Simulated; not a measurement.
Run report: Sn$_{8}$BrO$_{16}$, geometry relaxation (part 4 of 4)

Sn$_{8}$BrO$_{16}$ (slab, 25 atoms in the cell); DFT PBE, scalar-relativistic, plane waves, PAW, PAW set soft_1, spin-polarised; cutoff 420 eV, 2×2×1 k-mesh, Gaussian smearing of 0.05 eV, collinear spins. The structure derives from an entry of the Crystallography Open Database. The input holds or restrains some coordinates. It belongs to a series of runs on one base structure; here: end point A relaxed.

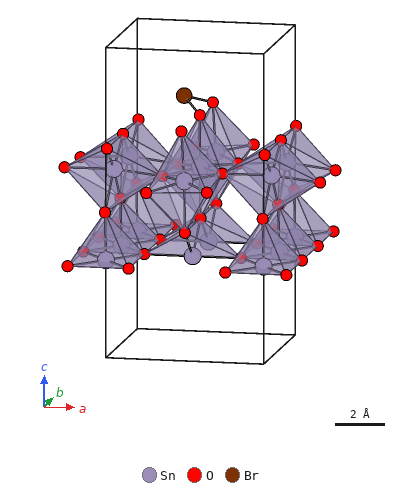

*The geometry at step 17 of the log (polyhedral view of the cell of the calculation, with the vacuum cut short, seen slightly off an axis; polyhedra are completed across the faces of the cell).*

Trajectory as extended XYZ, continued:
```
25
Lattice="6.7005 0.0000 0.0000 0.0000 6.3730 0.0000 0.0000 0.0000 17.4040" Properties=species:S:1:pos:R:3:forces:R:3 step=13 energy=-60043.57749
Sn    0.0000    0.0000    1.0000   -0.0511   0.0307   2.9017
Sn    3.3503    1.5933    1.0000   -0.0001   0.0007   0.6611
O    -0.0502    0.0087    3.0207   -0.0347   0.0014   0.0939
O     1.2966    1.5933    1.0000   -0.7296  -0.0506  -1.5025
O     3.3503    0.0000    2.2966    0.0936   0.0886  -0.4809
O     5.4040    1.5933    1.0000    0.6943  -0.0412  -1.5678
Sn    3.3378   -0.0024    4.4427   -0.1075   0.1352  -0.5207
Sn   -0.0102    1.6026    4.5091   -0.0418  -0.1944   0.0343
O     3.2455    0.1318    6.5692   -0.6941  -0.6071   0.7017
O     4.6087    1.6017    4.4470   -0.1672   0.0976   0.1604
O     6.6645   -0.0384    5.7308   -0.0095   0.3598   0.0061
O     2.0440    1.5882    4.2612    0.1278   0.0030   0.1375
Sn    0.0000    3.1865    1.0000   -0.0421  -0.0294   2.7262
Sn    3.3503    4.7797    1.0000    0.0149  -0.0042   0.6682
O    -0.0424    3.1711    2.9987   -0.0158   0.0216   0.1200
O     1.2966    4.7797    1.0000   -0.7683   0.0487  -1.4578
O     3.3503    3.1865    2.2966    0.0357  -0.0533  -0.5665
O     5.4040    4.7797    1.0000    0.7430   0.0392  -1.5292
Sn    3.2863    3.1944    4.6443   -0.0863   0.1269  -0.2338
Sn   -0.0319    4.7551    4.4584    0.0400   0.0607  -0.1118
O     3.0840    3.3533    6.6663   -0.2828   0.8245   0.7162
O     4.6057    4.7758    4.3528   -0.1304  -0.0760   0.1212
O     6.7353    3.1951    5.7037   -0.0456   0.0084   0.0601
O     2.0356    4.7982    4.2409    0.0837   0.0398   0.0568
Br    2.0462    5.3919    7.2908    1.3737  -0.8308  -1.1947
25
Lattice="6.7005 0.0000 0.0000 0.0000 6.3730 0.0000 0.0000 0.0000 17.4040" Properties=species:S:1:pos:R:3:forces:R:3 step=14 energy=-60044.23407
Sn    0.0000    0.0000    1.0000   -0.0558   0.0358   2.8915
Sn    3.3503    1.5933    1.0000    0.0022   0.0161   0.6329
O    -0.0549    0.0132    3.0181   -0.0306  -0.0005   0.0395
O     1.2966    1.5933    1.0000   -0.7274  -0.0381  -1.4961
O     3.3503    0.0000    2.2966    0.0904   0.1185  -0.3916
O     5.4040    1.5933    1.0000    0.6907  -0.0254  -1.5688
Sn    3.3341    0.0082    4.4385    0.0181   0.2939  -0.7156
Sn   -0.0144    1.6049    4.5177   -0.1050  -0.3361   0.0015
O     3.2479    0.1043    6.5769   -0.5765  -0.8331   0.6676
O     4.5973    1.6179    4.4605   -0.2532   0.2319   0.2542
O     6.6539   -0.0243    5.7221    0.1172   0.2108  -0.0782
O     2.0442    1.5974    4.2639    0.1508   0.1697   0.2652
Sn    0.0000    3.1865    1.0000   -0.0485  -0.0319   2.7494
Sn    3.3503    4.7797    1.0000    0.0206  -0.0210   0.6396
O    -0.0442    3.1748    3.0004   -0.0125   0.0265   0.1908
O     1.2966    4.7797    1.0000   -0.7655   0.0432  -1.4531
O     3.3503    3.1865    2.2966    0.0233  -0.0335  -0.5740
O     5.4040    4.7797    1.0000    0.7401   0.0320  -1.5310
Sn    3.2759    3.2105    4.6662   -0.0247  -0.0798  -0.7977
Sn   -0.0368    4.7648    4.4600   -0.0514   0.2817  -0.0494
O     3.0579    3.4101    6.7066   -0.6197   1.8495   1.1010
O     4.5976    4.7801    4.3528   -0.2580  -0.1702   0.2414
O     6.7318    3.2020    5.7048    0.0031   0.1052   0.1209
O     2.0347    4.8099    4.2351    0.0933  -0.0851   0.1820
Br    2.1496    5.2353    7.2249    1.5791  -1.7597  -1.3225
25
Lattice="6.7005 0.0000 0.0000 0.0000 6.3730 0.0000 0.0000 0.0000 17.4040" Properties=species:S:1:pos:R:3:forces:R:3 step=15 energy=-60044.87332
Sn    0.0000    0.0000    1.0000   -0.0599   0.0400   2.8510
Sn    3.3503    1.5933    1.0000    0.0043   0.0382   0.5943
O    -0.0602    0.0176    3.0136   -0.0358   0.0046   0.0266
O     1.2966    1.5933    1.0000   -0.7221  -0.0329  -1.4928
O     3.3503    0.0000    2.2966    0.0899   0.1521  -0.3789
O     5.4040    1.5933    1.0000    0.6827  -0.0157  -1.5742
Sn    3.3317    0.0219    4.4264    0.0402   0.2985  -0.2343
Sn   -0.0207    1.6027    4.5275   -0.1214  -0.0321  -0.0759
O     3.2512    0.0459    6.5871   -0.2160  -0.7291   0.1462
O     4.5834    1.6386    4.4764   -0.1277   0.2218   0.2513
O     6.6510   -0.0123    5.7097    0.1361   0.0442  -0.0062
O     2.0449    1.6108    4.2706    0.0292   0.2067   0.2926
Sn    0.0000    3.1865    1.0000   -0.0561  -0.0342   2.8779
Sn    3.3503    4.7797    1.0000    0.0231  -0.0436   0.6108
O    -0.0464    3.1785    3.0069   -0.0128   0.0226   0.1087
O     1.2966    4.7797    1.0000   -0.7595   0.0441  -1.4512
O     3.3503    3.1865    2.2966    0.0155  -0.0220  -0.6008
O     5.4040    4.7797    1.0000    0.7322   0.0298  -1.5359
Sn    3.2671    3.2234    4.6693    0.0271  -0.3040  -1.0644
Sn   -0.0447    4.7804    4.4610   -0.0529   0.1009  -0.0218
O     3.0394    3.4853    6.7481    0.0613   0.8331   0.3807
O     4.5840    4.7800    4.3555   -0.1423  -0.1749   0.2624
O     6.7310    3.2124    5.7086    0.0540   0.1037   0.0730
O     2.0346    4.8179    4.2323    0.0027  -0.1658   0.2198
Br    2.2466    5.0761    7.1690    0.4082  -0.5856  -0.2590
25
Lattice="6.7005 0.0000 0.0000 0.0000 6.3730 0.0000 0.0000 0.0000 17.4040" Properties=species:S:1:pos:R:3:forces:R:3 step=16 energy=-60045.01018
Sn    0.0000    0.0000    1.0000   -0.0743   0.0542   3.0020
Sn    3.3503    1.5933    1.0000    0.0094   0.0251   0.4486
O    -0.0667    0.0272    3.0250   -0.0332   0.0028  -0.2056
O     1.2966    1.5933    1.0000   -0.7428  -0.0151  -1.4565
O     3.3503    0.0000    2.2966    0.0735   0.1838  -0.3183
O     5.4040    1.5933    1.0000    0.7002  -0.0022  -1.5548
Sn    3.3241    0.0216    4.4362   -0.1487  -0.1713   0.2425
Sn   -0.0321    1.6157    4.5354   -0.0054  -0.1140   0.2921
O     3.2316   -0.1146    6.6010    0.1173   0.0724  -0.1486
O     4.5763    1.6416    4.4999    0.0397  -0.1637   0.1128
O     6.6729   -0.0037    5.7284    0.0592   0.0125  -0.3105
O     2.0345    1.6167    4.3041    0.0538  -0.1020   0.1074
Sn    0.0000    3.1865    1.0000   -0.0692  -0.0411   3.0006
Sn    3.3503    4.7797    1.0000    0.0242  -0.0280   0.5184
O    -0.0544    3.1853    3.0176   -0.0197  -0.0545  -0.1413
O     1.2966    4.7797    1.0000   -0.7802   0.0393  -1.4196
O     3.3503    3.1865    2.2966    0.0188  -0.0965  -0.4915
O     5.4040    4.7797    1.0000    0.7461   0.0279  -1.5170
Sn    3.2764    3.2031    4.5901   -0.1072   0.1831  -0.5254
Sn   -0.0532    4.7898    4.4589    0.0344   0.2272   0.3380
O     3.1617    3.4923    6.7283    0.8819  -1.2580  -0.4955
O     4.5731    4.7647    4.3644    0.1248   0.1529   0.0398
O     6.7316    3.2327    5.7228    0.0394  -0.1056  -0.0793
O     2.0304    4.7964    4.2362   -0.0315   0.0360   0.0840
Br    2.2878    4.8892    7.1554   -0.9105   1.1347   0.4772
25
Lattice="6.7005 0.0000 0.0000 0.0000 6.3730 0.0000 0.0000 0.0000 17.4040" Properties=species:S:1:pos:R:3:forces:R:3 step=17 energy=-60045.10893
Sn    0.0000    0.0000    1.0000   -0.0556   0.0548   3.1038
Sn    3.3503    1.5933    1.0000    0.0028  -0.0032   0.2877
O    -0.0456    0.0263    3.0130   -0.0088  -0.0481   0.1030
O     1.2966    1.5933    1.0000   -0.7351   0.0124  -1.4981
O     3.3503    0.0000    2.2966    0.0743   0.1732  -0.3613
O     5.4040    1.5933    1.0000    0.7015   0.0081  -1.5741
Sn    3.3282    0.0032    4.4796   -0.0410   0.0417   0.1036
Sn   -0.0037    1.6066    4.5555   -0.0354  -0.0434  -0.1551
O     3.2433   -0.1843    6.6237   -0.0742  -0.1062   0.0782
O     4.6060    1.5998    4.5432    0.0127   0.0204  -0.0708
O     6.7463   -0.0052    5.7282    0.0218  -0.0994   0.0143
O     2.0638    1.6004    4.3336   -0.0231   0.0031  -0.0721
Sn    0.0000    3.1865    1.0000   -0.0577  -0.0515   3.0745
Sn    3.3503    4.7797    1.0000    0.0255   0.0018   0.3579
O    -0.0516    3.1716    3.0128    0.0102   0.0452   0.1371
O     1.2966    4.7797    1.0000   -0.7890  -0.0035  -1.4437
O     3.3503    3.1865    2.2966    0.0716  -0.1385  -0.3597
O     5.4040    4.7797    1.0000    0.7666   0.0026  -1.5251
Sn    3.3264    3.1976    4.4691   -0.0053  -0.0388   0.1646
Sn   -0.0225    4.7891    4.4930   -0.0162   0.0670  -0.1714
O     3.2800    3.3903    6.6199   -0.1403   0.0927   0.0421
O     4.6178    4.7872    4.3529   -0.1028  -0.0041  -0.0433
O     6.7545    3.2181    5.7336    0.0109   0.0171  -0.0221
O     2.0464    4.7892    4.2375    0.0930  -0.0347  -0.0499
Br    2.3216    4.7757    7.1450    0.2939   0.0313  -0.1200
25
Lattice="6.7005 0.0000 0.0000 0.0000 6.3730 0.0000 0.0000 0.0000 17.4040" Properties=species:S:1:pos:R:3:forces:R:3 step=18 energy=-60045.11780
Sn    0.0000    0.0000    1.0000   -0.0558   0.0382   3.0178
Sn    3.3503    1.5933    1.0000    0.0017  -0.0010   0.3619
O    -0.0486    0.0082    3.0145    0.0021   0.0722  -0.0762
O     1.2966    1.5933    1.0000   -0.7494  -0.0076  -1.4836
O     3.3503    0.0000    2.2966    0.0848   0.1508  -0.4210
O     5.4040    1.5933    1.0000    0.7163  -0.0075  -1.5555
Sn    3.3339   -0.0002    4.4774   -0.0002   0.0029  -0.0283
Sn   -0.0005    1.5901    4.5345    0.0088   0.0477   0.0889
O     3.2921   -0.1815    6.6209   -0.0132   0.0154  -0.0069
O     4.6121    1.5990    4.5132   -0.0099  -0.0389   0.0134
O     6.7614   -0.0232    5.7150    0.0051   0.0311  -0.0145
O     2.0676    1.5931    4.3058    0.0028  -0.0181   0.0103
Sn    0.0000    3.1865    1.0000   -0.0562  -0.0423   3.0389
Sn    3.3503    4.7797    1.0000    0.0258   0.0002   0.4368
O    -0.0481    3.1713    3.0143    0.0118  -0.0283  -0.0883
O     1.2966    4.7797    1.0000   -0.7783   0.0016  -1.4522
O     3.3503    3.1865    2.2966    0.0748  -0.1447  -0.4280
O     5.4040    4.7797    1.0000    0.7563   0.0004  -1.5346
Sn    3.3266    3.1896    4.4869   -0.0143   0.0074  -0.0636
Sn   -0.0168    4.7795    4.4703   -0.0321  -0.0579   0.0719
O     3.2694    3.3877    6.6244    0.0080  -0.0033   0.0481
O     4.6146    4.7773    4.3475    0.0540   0.0215  -0.0035
O     6.7711    3.2061    5.7109   -0.0013  -0.0052   0.0037
O     2.0600    4.7819    4.2283   -0.0483   0.0226   0.0060
Br    2.3547    4.7992    7.1411    0.0068  -0.0573   0.0585
25
Lattice="6.7005 0.0000 0.0000 0.0000 6.3730 0.0000 0.0000 0.0000 17.4040" Properties=species:S:1:pos:R:3:forces:R:3 step=19 energy=-60045.12026
Sn    0.0000    0.0000    1.0000   -0.0619   0.0484   3.0394
Sn    3.3503    1.5933    1.0000    0.0049  -0.0001   0.3512
O    -0.0519    0.0177    3.0127    0.0004  -0.0054   0.0040
O     1.2966    1.5933    1.0000   -0.7424   0.0021  -1.4910
O     3.3503    0.0000    2.2966    0.0669   0.1495  -0.4021
O     5.4040    1.5933    1.0000    0.7057   0.0016  -1.5730
Sn    3.3205   -0.0016    4.4828   -0.0089   0.0080  -0.0061
Sn   -0.0084    1.5953    4.5432   -0.0145  -0.0096  -0.0026
O     3.2691   -0.1886    6.6281    0.0017  -0.0135  -0.0125
O     4.6028    1.5936    4.5202   -0.0020   0.0068   0.0016
O     6.7547   -0.0199    5.7176    0.0002  -0.0056  -0.0062
O     2.0593    1.5934    4.3110   -0.0113   0.0081  -0.0007
Sn    0.0000    3.1865    1.0000   -0.0622  -0.0477   3.0351
Sn    3.3503    4.7797    1.0000    0.0279   0.0000   0.4179
O    -0.0526    3.1708    3.0128    0.0023   0.0025   0.0080
O     1.2966    4.7797    1.0000   -0.7855  -0.0006  -1.4455
O     3.3503    3.1865    2.2966    0.0668  -0.1468  -0.3997
O     5.4040    4.7797    1.0000    0.7610   0.0002  -1.5341
Sn    3.3206    3.1892    4.4803   -0.0081  -0.0073   0.0106
Sn   -0.0293    4.7812    4.4750    0.0186   0.0086   0.0017
O     3.2736    3.3765    6.6275   -0.0049   0.0107  -0.0238
O     4.6062    4.7807    4.3461    0.0097  -0.0043   0.0031
O     6.7562    3.2103    5.7185   -0.0031  -0.0052  -0.0132
O     2.0467    4.7807    4.2325    0.0188  -0.0054   0.0025
Br    2.3492    4.7786    7.1500    0.0197   0.0048   0.0354
25
Lattice="6.7005 0.0000 0.0000 0.0000 6.3730 0.0000 0.0000 0.0000 17.4040" Properties=species:S:1:pos:R:3:forces:R:3 step=20 energy=-60045.12071
Sn    0.0000    0.0000    1.0000   -0.0578   0.0469   3.0410
Sn    3.3503    1.5933    1.0000    0.0025   0.0000   0.3545
O    -0.0490    0.0168    3.0127   -0.0001  -0.0022  -0.0024
O     1.2966    1.5933    1.0000   -0.7409   0.0003  -1.4961
O     3.3503    0.0000    2.2966    0.0718   0.1498  -0.4037
O     5.4040    1.5933    1.0000    0.7064   0.0002  -1.5710
Sn    3.3245   -0.0022    4.4820   -0.0035   0.0087  -0.0132
Sn   -0.0058    1.5937    4.5428    0.0028  -0.0006   0.0043
O     3.2804   -0.1893    6.6262    0.0099   0.0054   0.0134
O     4.6060    1.5936    4.5199   -0.0015  -0.0004   0.0029
O     6.7616   -0.0214    5.7171   -0.0046   0.0032  -0.0045
O     2.0624    1.5934    4.3128    0.0074   0.0007  -0.0022
Sn    0.0000    3.1865    1.0000   -0.0579  -0.0468   3.0415
Sn    3.3503    4.7797    1.0000    0.0271   0.0000   0.4196
O    -0.0491    3.1701    3.0127    0.0007   0.0027  -0.0033
O     1.2966    4.7797    1.0000   -0.7849   0.0000  -1.4492
O     3.3503    3.1865    2.2966    0.0712  -0.1486  -0.4036
O     5.4040    4.7797    1.0000    0.7624   0.0001  -1.5332
Sn    3.3242    3.1892    4.4819   -0.0036  -0.0094  -0.0117
Sn   -0.0225    4.7802    4.4749   -0.0115  -0.0007   0.0097
O     3.2807    3.3767    6.6263    0.0090  -0.0052   0.0124
O     4.6119    4.7799    4.3462   -0.0065   0.0009   0.0014
O     6.7624    3.2088    5.7171   -0.0055  -0.0040  -0.0051
O     2.0525    4.7801    4.2324    0.0017  -0.0004   0.0161
Br    2.3674    4.7801    7.1629    0.0053  -0.0004  -0.0178
```

Key numbers:

- outcome: converged under the restraints of the input
- electrons treated: 215
- free energy: −60045.1207 eV
- Fermi energy: 1.269 eV
- net moment of the cell: −0.34 μB
- integrated absolute moment: 0.36 μB
- final volume: 743.20 Å³
- largest force (length of the vector) at the end, held atoms and coordinates included: 3.042 eV/Å
- hardware: 4 threads of Arm Neoverse V1, 24 GiB of memory available, shared host
- wall time: 7.5 min (CPU time 29 min)
- peak memory: 2.1 GiB

Remarks:

The k-point mesh may be coarse for a cell of this size, so the results may not be converged.
